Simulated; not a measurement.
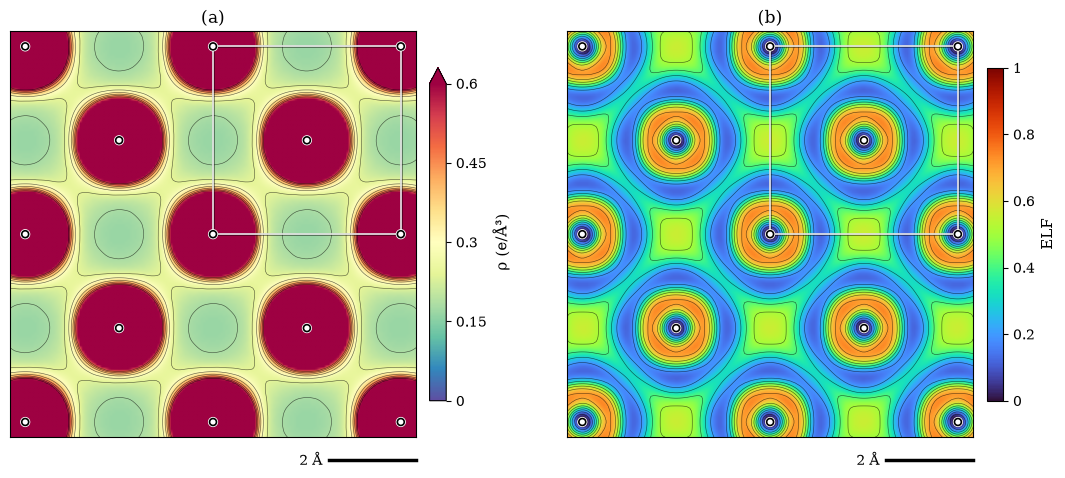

Figure. Ta. (a) valence electron density; (b) ELF on the (100) plane of the conventional cell. Circles mark the nuclei in the plane (Ta).

Space group Fm-3m; computed pressure about −4 GPa in this cell; the program warned that a starting moment wasn't kept.

The calculation used Kohn-Sham DFT of a periodic cell, rPW86-PBE, built-in PAW.

The density is the valence pseudo-density of a PAW calculation; it isn't the true density close to the nuclei.

```
CELL_PARAMETERS angstrom
4.30277 0.00000 0.00000
0.00000 4.30277 0.00000
0.00000 0.00000 4.30277
ATOMIC_POSITIONS crystal
Ta 0.00000 0.00000 0.00000
Ta 0.50000 0.50000 0.00000
Ta 0.50000 0.00000 0.50000
Ta 0.00000 0.50000 0.50000
```

**Read the bonding off the picture.**

The section cuts through Ta sites.
Ta–Ta (3.04 Å): ρ at the midpoint is about 0.25 e/Å³; the ELF is about 0.30 at the midpoint.
Between the atoms the lowest density in this plane is 0.16 e/Å³.
The features right at Ta lie inside the PAW spheres, where the map follows smoothed inner orbitals and isn't to be read closely.

The rPW86-PBE single point behind this took 6 s (wall time) on one thread of Arm Neoverse V2, with a peak memory of 0.31 GiB. Command: `dft run input.yaml --threads 1 --pin off --max-ram 2560MiB --backend cpu --events-out ev --progress --plain --runs-dir out`. The host was shared with other jobs. The program was a development build.
